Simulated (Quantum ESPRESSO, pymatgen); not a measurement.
**MnO2 (Pyrolusite): relaxed cells against the measured structure**

A determination of MnO2 (Pyrolusite) (doi:10.1143/JPSJ.30.1311, 1971; from the Crystallography Open Database) has the symmetry P4_2/mnm by its coordinates and, in the standard setting, a = 4.3960 Å, c = 2.8710 Å; the temperature isn't stated. Of 5 other database entries left by a screen for date, conditions and known doubts (one for each paper, copies merged, outliers from papers on other subjects dropped), 4 agree within 0.3 % on the edges; their volumes differ by -0.6 to +0.6 %. The database also has entries of this formula in Pnma, Cmmm and C2/m, which weren't examined. The runs start from another database entry of the same phase, one of these (a = 4.4041 Å, c = 2.8765 Å). The calculations give a static lattice, without the thermal and zero-point expansion that the measured cell holds, so a cell somewhat smaller than measured can be the better one. Measured, MnO2 (Pyrolusite) is antiferromagnetic below 92.7 K (arxiv:2401.02109), and the spin runs start from parallel moments. How near does each level of theory come, and at what cost?

Program: Quantum ESPRESSO 7.5. Level of theory: plane-wave DFT, scalar-relativistic, without spin-orbit coupling; levels PBE, PBEsol, vdW-DF-cx, PBE+U, rVV10 and PBE-D3(BJ), program as each step says. Results are calculated unless marked as measured.

## (1) The starting structure

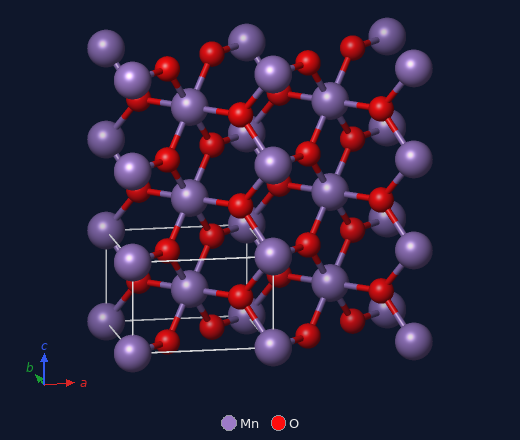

Start, viewed slightly off an axis; manganese light purple, oxygen red. 2×1×3 cells are drawn. Some periodic images of atoms are drawn too.

## (2) PBE, the base run (Quantum ESPRESSO, GBRV 1.5 ultrasoft)

PBE is the base level; it sets the cell against which the other runs are read. The cutoff is 544 eV.

pw.in

```
&control
  calculation = 'vc-relax'
  pseudo_dir = './'
  outdir = './tmp'
  disk_io = 'none'
  tstress = .true.
  tprnfor = .true.
  forc_conv_thr = 3.89e-04
  etot_conv_thr = 1.0e-4
  nstep = 60
/
&system
  ibrav = 0
  nat = 6
  ntyp = 2
  ecutwfc = 40
  ecutrho = 240
  occupations = 'smearing'
  smearing = 'fd'
  degauss = 0.00367
  nspin = 2
  starting_magnetization(1) = 0.60
/
&electrons
  conv_thr = 3.0e-08
  mixing_beta = 0.4
  electron_maxstep = 120
/
&ions
/
&cell
  press_conv_thr = 0.15
/
ATOMIC_SPECIES
  Mn 54.938 mn_pbe_v1.5.uspp.F.UPF
  O 15.999 o_pbe_v1.2.uspp.F.UPF
CELL_PARAMETERS angstrom
  4.40410000 0.00000000 0.00000000
  0.00000000 4.40410000 0.00000000
  0.00000000 0.00000000 2.87650000
ATOMIC_POSITIONS crystal
  Mn 0.00000000 0.00000000 0.00000000
  Mn 0.50000000 0.50000000 0.50000000
  O 0.30460000 0.30460000 0.00000000
  O 0.19540000 0.80460000 0.50000000
  O 0.69540000 0.69540000 0.00000000
  O 0.80460000 0.19540000 0.50000000
K_POINTS automatic
  6 6 9 0 0 0
```

Started as:

```console
OMP_NUM_THREADS=1 mpirun -n 4 pw.x -nk 4 -in pw.in > pw.x.log
```

The program printed:

```text
Program PWSCF v.7.5 starts

     This program is part of the open-source Quantum ESPRESSO suite
     for quantum simulation of materials; please cite
         "P. Giannozzi et al., J. Phys.:Condens. Matter 21 395502 (2009);
         "P. Giannozzi et al., J. Phys.:Condens. Matter 29 465901 (2017);
         "P. Giannozzi et al., J. Chem. Phys. 152 154105 (2020);
          URL
     in publications or presentations arising from this work. More details at

     Parallel version (MPI & OpenMP), running on       4 processor cores
     Number of MPI processes:                 4
     Threads/MPI process:                     1

     MPI processes distributed on     1 nodes
     136146 MiB available memory on the printing compute node when the environment starts

     Current dimensions of program PWSCF are:
     Max number of different atomic species (ntypx) = 10
     Max number of k-points (npk) =  40000
     Max angular momentum in pseudopotentials (lmaxx) =  4
     Message from routine setup:
     using ibrav=0 with symmetry is DISCOURAGED, use correct ibrav instead

     K-points division:     npool     =       4
     Subspace diagonalization in iterative solution of the eigenvalue problem:
     a serial algorithm will be used

     G-vector sticks info
     --------------------
     sticks:   dense  smooth     PW     G-vecs:    dense   smooth      PW
     Sum        1321     877    277                23643    12841    2257

     Using Slab Decomposition

     bravais-lattice index     =            0
     lattice parameter (alat)  =       8.3225  a.u.
     unit-cell volume          =     376.5090 (a.u.)^3
     number of atoms/cell      =            6
     number of atomic types    =            2
     number of electrons       =        54.00
     number of Kohn-Sham states=           32
     kinetic-energy cutoff     =      40.0000  Ry
     charge density cutoff     =     240.0000  Ry
     scf convergence threshold =      3.0E-08
     mixing beta               =       0.4000
     number of iterations used =            8  plain     mixing
     energy convergence thresh.=      1.0E-04
     force convergence thresh. =      3.9E-04
     press convergence thresh. =      1.5E-01
     Exchange-correlation= SLA  PW   PBE  PBE
                           (   1   4   3   4   0   0   0)
     nstep                     =           60

     celldm(1)=   8.322543  celldm(2)=   0.000000  celldm(3)=   0.000000
     celldm(4)=   0.000000  celldm(5)=   0.000000  celldm(6)=   0.000000

     crystal axes: (cart. coord. in units of alat)
               a(1) = (   1.000000   0.000000   0.000000 )
               a(2) = (   0.000000   1.000000   0.000000 )
               a(3) = (   0.000000   0.000000   0.653141 )

     reciprocal axes: (cart. coord. in units 2 pi/alat)
               b(1) = (  1.000000  0.000000  0.000000 )
               b(2) = (  0.000000  1.000000  0.000000 )
               b(3) = (  0.000000  0.000000  1.531062 )

     PseudoPot. # 1 for Mn read from file:
     ./mn_pbe_v1.5.uspp.F.UPF
     Pseudo is Ultrasoft + core correction, Zval = 15.0
     Generated by new atomic code, or converted to UPF format
     Using radial grid of  859 points,  6 beta functions with:
                l(1) =   0
                l(2) =   0
                l(3) =   1
                l(4) =   1
                l(5) =   2
                l(6) =   2
     Q(r) pseudized with  8 coefficients,  rinner =    0.950   0.950   0.950
                                                       0.950   0.950

     PseudoPot. # 2 for O  read from file:
     ./o_pbe_v1.2.uspp.F.UPF
     Pseudo is Ultrasoft + core correction, Zval =  6.0
     Generated by new atomic code, or converted to UPF format
     Using radial grid of  737 points,  5 beta functions with:
                l(1) =   0
                l(2) =   0
                l(3) =   1
                l(4) =   1
[...]
Q(r) pseudized with  8 coefficients,  rinner =    0.900   0.900   0.900
                                                       0.900   0.900

     atomic species   valence    mass     pseudopotential
     Mn               15.00    54.93800     Mn( 1.00)
     O                 6.00    15.99900     O ( 1.00)

     Starting magnetic structure
     atomic species   magnetization
     Mn              0.600
     O               0.000

     16 Sym. Ops., with inversion, found ( 8 have fractional translation)

   Cartesian axes

     site n.     atom                  positions (alat units)
         1        Mn     tau(   1) = (   0.0000000   0.0000000   0.0000000  )
         2        Mn     tau(   2) = (   0.5000000   0.5000000   0.3265707  )
         3        O      tau(   3) = (   0.3046000   0.3046000   0.0000000  )
         4        O      tau(   4) = (   0.1954000   0.8046000   0.3265707  )
         5        O      tau(   5) = (   0.6954000   0.6954000   0.0000000  )
         6        O      tau(   6) = (   0.8046000   0.1954000   0.3265707  )

     number of k points=    50  Fermi-Dirac smearing, width (Ry)=  0.0037
     [... k-point list left out ...]

     Dense  grid:    23643 G-vectors     FFT dimensions: (  48,  48,  30)

     Smooth grid:    12841 G-vectors     FFT dimensions: (  36,  36,  24)

[...]
atomic species   valence    mass     pseudopotential
     Mn               15.00    54.93800     Mn( 1.00)
     O                 6.00    15.99900     O ( 1.00)

     Starting magnetic structure
     atomic species   magnetization
     Mn              0.208
     O               0.016

     16 Sym. Ops., with inversion, found ( 8 have fractional translation)

   Cartesian axes

     site n.     atom                  positions (alat units)
         1        Mn     tau(   1) = (   0.0000000   0.0000000  -0.0000000  )
         2        Mn     tau(   2) = (   0.5058235   0.5058235   0.3270524  )
         3        O      tau(   3) = (   0.3090144   0.3090144   0.0000000  )
         4        O      tau(   4) = (   0.1968091   0.8148379   0.3270524  )
         5        O      tau(   5) = (   0.7026325   0.7026325  -0.0000000  )
         6        O      tau(   6) = (   0.8148379   0.1968091   0.3270524  )

     number of k points=    50  Fermi-Dirac smearing, width (Ry)=  0.0037
     [... k-point list left out ...]

     Dense  grid:    24267 G-vectors     FFT dimensions: (  48,  48,  30)

     Smooth grid:    13161 G-vectors     FFT dimensions: (  36,  36,  24)

     Estimated max dynamical RAM per process >      73.04 MB

     Estimated total dynamical RAM >     256.62 MB

     Check: negative core charge=   -0.000029
     Generating pointlists ...

     Initial potential from superposition of free atoms

     starting charge      52.9998, renormalised to      54.0000
     Starting wfcs are   42 randomized atomic wfcs

[...]
per-process dynamical memory:    51.5 Mb

     Self-consistent Calculation

[...]
total energy              =    -551.75812522 Ry
[...]
iteration # 13     ecut=    40.00 Ry     beta= 0.40
     Davidson diagonalization with overlap
     ethr =  3.34E-10,  avg # of iterations =  3.4

[...]
total cpu time spent up to now is      198.3 secs

     total energy              =    -551.75812528 Ry
     estimated scf accuracy    <       0.00000011 Ry

     total magnetization       =     6.00 Bohr mag/cell
     absolute magnetization    =     6.23 Bohr mag/cell

     iteration # 14     ecut=    40.00 Ry     beta= 0.40
     Davidson diagonalization with overlap
     ethr =  2.00E-10,  avg # of iterations =  1.7

[...]
total cpu time spent up to now is      200.4 secs

     total energy              =    -551.75812527 Ry
     estimated scf accuracy    <       0.00000004 Ry

     total magnetization       =     6.00 Bohr mag/cell
     absolute magnetization    =     6.23 Bohr mag/cell

     iteration # 15     ecut=    40.00 Ry     beta= 0.40
     Davidson diagonalization with overlap
     ethr =  7.71E-11,  avg # of iterations =  3.9

     negative rho (up, down):  0.000E+00 3.488E-07

     total cpu time spent up to now is      202.9 secs

     total energy              =    -551.75812529 Ry
     estimated scf accuracy    <       0.00000002 Ry

     total magnetization       =     6.00 Bohr mag/cell
     absolute magnetization    =     6.23 Bohr mag/cell

     iteration # 16     ecut=    40.00 Ry     beta= 0.40
     Davidson diagonalization with overlap
     ethr =  3.58E-11,  avg # of iterations =  1.5

     negative rho (up, down):  0.000E+00 3.399E-07

     total cpu time spent up to now is      205.0 secs

     total energy              =    -551.75812529 Ry
     estimated scf accuracy    <          1.2E-09 Ry

     total magnetization       =     6.00 Bohr mag/cell
     absolute magnetization    =     6.23 Bohr mag/cell

     iteration # 17     ecut=    40.00 Ry     beta= 0.40
     Davidson diagonalization with overlap
     ethr =  2.26E-12,  avg # of iterations =  4.2

     negative rho (up, down):  0.000E+00 3.305E-07

     Magnetic moment per site  (integrated on atomic sphere of radius R)
[...]
atom   2 (R=0.176)  charge= 11.6529  magn=  2.4201
     atom   3 (R=0.176)  charge=  5.2142  magn=  0.0842
     atom   4 (R=0.176)  charge=  5.2142  magn=  0.0842
     atom   5 (R=0.176)  charge=  5.2142  magn=  0.0842
     atom   6 (R=0.176)  charge=  5.2142  magn=  0.0842

     total cpu time spent up to now is      207.5 secs

     End of self-consistent calculation
     [... eigenvalues left out ...]
     the Fermi energy is    10.3576 ev

!    total energy              =    -551.75812529 Ry
     estimated scf accuracy    <          9.2E-11 Ry
     smearing contrib. (-TS)   =      -0.00041036 Ry
     internal energy E=F+TS    =    -551.75771493 Ry

     The total energy is F=E-TS. E is the sum of the following terms:
     one-electron contribution =    -268.90600345 Ry
     hartree contribution      =     161.20906106 Ry
     xc contribution           =     -82.10514595 Ry
     ewald contribution        =    -361.95562659 Ry

     total magnetization       =     6.00 Bohr mag/cell
     absolute magnetization    =     6.23 Bohr mag/cell

     convergence has been achieved in  17 iterations

     negative rho (up, down):  0.000E+00 3.305E-07

     Forces acting on atoms (cartesian axes, Ry/au):

[...]
atom    2 type  1   force =     0.00000000    0.00000000    0.00000000
     atom    3 type  2   force =    -0.00002037   -0.00002037   -0.00000000
     atom    4 type  2   force =     0.00002037   -0.00002037    0.00000000
     atom    5 type  2   force =     0.00002037    0.00002037   -0.00000000
     atom    6 type  2   force =    -0.00002037    0.00002037    0.00000000

     Total force =     0.000058     Total SCF correction =     0.000001

     Computing stress (Cartesian axis) and pressure

     negative rho (up, down):  0.000E+00 3.305E-07
          total   stress  (Ry/bohr**3)                   (kbar)     P=        0.24
   0.00000214   0.00000000   0.00000000            0.31        0.00        0.00
   0.00000000   0.00000214   0.00000000            0.00        0.31        0.00
   0.00000000   0.00000000   0.00000071            0.00        0.00        0.11

     Message from routine punch:
     Nothing written, as per user request (disk_io='none')

     [... timings left out ...]
=------------------------------------------------------------------------------=
   JOB DONE.
=------------------------------------------------------------------------------=
```

It took 3.5 min on 4 MPI ranks of Arm Neoverse V1, shared host; peak memory 0.41 GiB; 14 min of CPU time.

Step by step:

```
step  energy less that of the first step (eV)  largest force (eV/Å)  volume (Å³)
   1                                   0.0000                0.0667        55.79
   2                                  -0.0225                0.1304        57.36
   3                                  -0.0255                0.0473        57.16
   4                                  -0.0260                0.0033        57.16
   5                                  -0.0260                0.0038        57.18
   6                                  -0.0260                0.0020        57.19
   7                                  -0.0260                0.0005        57.18
   8                                  -0.0266                0.0007        57.18
```

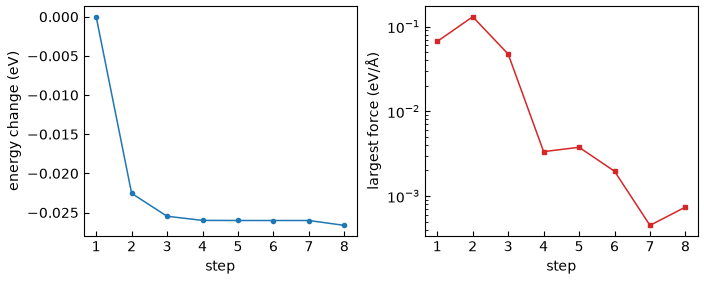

Energy and largest force along the relaxation.

```
conventional cell, symmetrised  before  after  change
                         a (Å)   4.404  4.455  +1.2 %
                         b (Å)   4.404  4.455  +1.2 %
                         c (Å)   2.877  2.881  +0.1 %
              volume (Å³/atom)    9.30   9.53  +2.5 %
```

Final coordinates:

```xyz
6
Lattice="4.4554 0.0000 0.0000 0.0000 4.4554 0.0000 0.0000 0.0000 2.8807" Properties=species:S:1:pos:R:3 pbc="T T T"
Mn    0.0000    0.0000    0.0000
Mn    2.2277    2.2277    1.4404
O     1.3609    1.3609    0.0000
O     0.8668    3.5886    1.4404
O     3.0945    3.0945    0.0000
O     3.5886    0.8668    1.4404
```

Quantum ESPRESSO ends a cell relaxation with one calculation on a basis chosen anew, whose energy isn't comparable with those of the walk. The program keeps the symmetry of the start, so no distortion to lower symmetry was tested.

Conventional cell: a = 4.4554 Å (+1.35 %), c = 2.8807 Å (+0.34 %); volume 9.531 Å³ an atom; total moment 6.00 μB a primitive cell.

PBE: volume error +3.1 %. Part of it may come from the ferromagnetic order that the start imposes.

## (3) PBEsol

PBEsol was built with lattice constants of solids in mind.

Edit pw.in of step 2 so:

```diff
@@ -34,4 +34,4 @@
 ATOMIC_SPECIES
-  Mn 54.938 mn_pbe_v1.5.uspp.F.UPF
-  O 15.999 o_pbe_v1.2.uspp.F.UPF
+  Mn 54.938 mn_pbesol_v1.5.uspp.F.UPF
+  O 15.999 o_pbesol_v1.2.uspp.F.UPF
 CELL_PARAMETERS angstrom
```

The program printed:

```text
[banner, memory and clock lines left out]
Program PWSCF v.7.5 starts

          URL

     Message from routine setup:
     using ibrav=0 with symmetry is DISCOURAGED, use correct ibrav instead

     G-vector sticks info

     bravais-lattice index     =            0
     lattice parameter (alat)  =       8.3225  a.u.
     unit-cell volume          =     376.5090 (a.u.)^3
     number of atoms/cell      =            6
[...]
Computing stress (Cartesian axis) and pressure

          total   stress  (Ry/bohr**3)                   (kbar)     P=       -0.02
[...]
0.00000000  -0.00000055   0.00000000            0.00       -0.08        0.00
   0.00000000   0.00000000   0.00000064            0.00        0.00        0.09

     Message from routine punch:
     Nothing written, as per user request (disk_io='none')

     [... timings left out ...]
[key lines of the parts left out:]
!    total energy              =    -551.23310293 Ry
total magnetization       =     5.97 Bohr mag/cell
the Fermi energy is    10.9880 ev
convergence has been achieved in  17 iterations
```

Wall time 3.4 min (4 MPI ranks); peak memory 0.41 GiB; 14 min of CPU time.

Conventional cell: a = 4.4010 Å (+0.11 %), c = 2.8450 Å (-0.90 %); volume 9.184 Å³ an atom; total moment 5.97 μB a primitive cell.

PBEsol: volume error -0.7 %, against +3.1 % for PBE; the edges move by 1.24 % at most.

## (4) vdW-DF-cx

vdW-DF-cx is a nonlocal functional that holds dispersion in the density itself; it runs on the PBE potentials.

Edit pw.in of step 3 so:

```diff
@@ -20,2 +20,3 @@
   degauss = 0.00367
+  input_dft = 'vdw-df-cx'
   nspin = 2
@@ -34,4 +35,4 @@
 ATOMIC_SPECIES
-  Mn 54.938 mn_pbesol_v1.5.uspp.F.UPF
-  O 15.999 o_pbesol_v1.2.uspp.F.UPF
+  Mn 54.938 mn_pbe_v1.5.uspp.F.UPF
+  O 15.999 o_pbe_v1.2.uspp.F.UPF
 CELL_PARAMETERS angstrom
```

The program printed:

```text
[banner, memory and clock lines left out]
Program PWSCF v.7.5 starts

          URL

     IMPORTANT: XC functional enforced from input :
     Exchange-correlation= VDW-DF-CX
                           (   1   4  27   0   1   0   0)
     Any further DFT definition will be discarded
     Please, verify this is what you really want

     Message from routine setup:
[...]
Message from routine punch:
     Nothing written, as per user request (disk_io='none')

     [... timings left out ...]
Note: The following floating-point exceptions are signalling: IEEE_UNDERFLOW_FLAG
Note: The following floating-point exceptions are signalling: IEEE_UNDERFLOW_FLAG
Note: The following floating-point exceptions are signalling: IEEE_UNDERFLOW_FLAG
Note: The following floating-point exceptions are signalling: IEEE_UNDERFLOW_FLAG
[key lines of the parts left out:]
!    total energy              =    -551.48738679 Ry
total magnetization       =     5.98 Bohr mag/cell
the Fermi energy is    10.8221 ev
convergence has been achieved in  17 iterations
```

Elapsed: 3.1 min, on 4 MPI ranks; peak memory 0.57 GiB; 12 min of CPU time.

Conventional cell: a = 4.4110 Å (+0.34 %), c = 2.8573 Å (-0.48 %); volume 9.266 Å³ an atom; total moment 5.98 μB a primitive cell.

vdW-DF-cx: volume error +0.2 %, against +3.1 % for PBE; the edges move by 1.00 % at most.

(Part 1 of 2 ends here.)

[Logs are printed without paths, hosts, clocks, repeated set-up lines and the standing remarks that a program may print on its own settings, such as how far it seeks lower states.]

[Hosts, paths, dates, database ids (printed as entryN), source tags and the programs' standing remarks are cut or masked in the printed files.]

[Quantum ESPRESSO's closing line is left out.]
